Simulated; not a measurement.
# CsI: Seebeck coefficient, conductivity and power factor with electrons

CsI, cubic, space group Pm3̄m (No. 221), with a = 4.567 Å, at 600 K. Bands from Quantum ESPRESSO (PBEsol, 12 × 12 × 12 k-points) were interpolated to a fine mesh. The curves assume rigid bands and one relaxation time τ for all carriers.

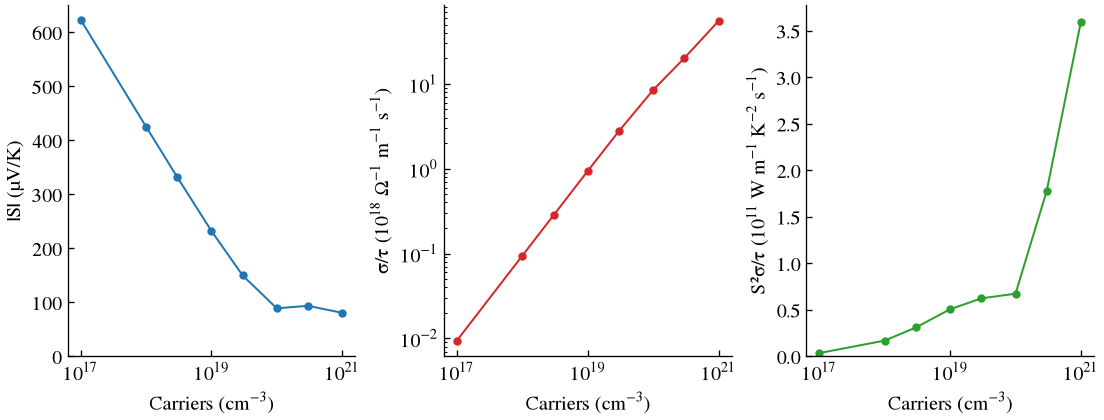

Here S²σ/τ still rises at 10²¹ cm⁻³, the heaviest doping shown, where |S| is 81 µV/K. To turn this into a power factor one needs τ, which these bands don't give: with τ = 10 fs it would be 36 µW cm⁻¹ K⁻². Dopants may not dissolve in such amounts. The runs have no spin–orbit coupling.

Unless a measurement is named, the values are calculated.

Wall times in the study that this comes from, which may hold more runs than are used here (Quantum ESPRESSO's pw.x, PBEsol, CsI, 2 atoms, cutoff 70 Ry), all on 4 MPI ranks of Arm Neoverse V1, shared host:

| run | k-mesh | dense mesh | wall time |
| --- | --- | --- | --- |
| SCF | 6×6×6 | – | 7.6 s |
| states at fixed density | 12×12×12 | 12×12×12 | 38 s |
| bands at fixed density | – | – | 93 s |

Each time is that of one step. Some steps read the files of earlier runs, which need not all be listed here.

[This study's Quantum ESPRESSO runs used version 7.5.]
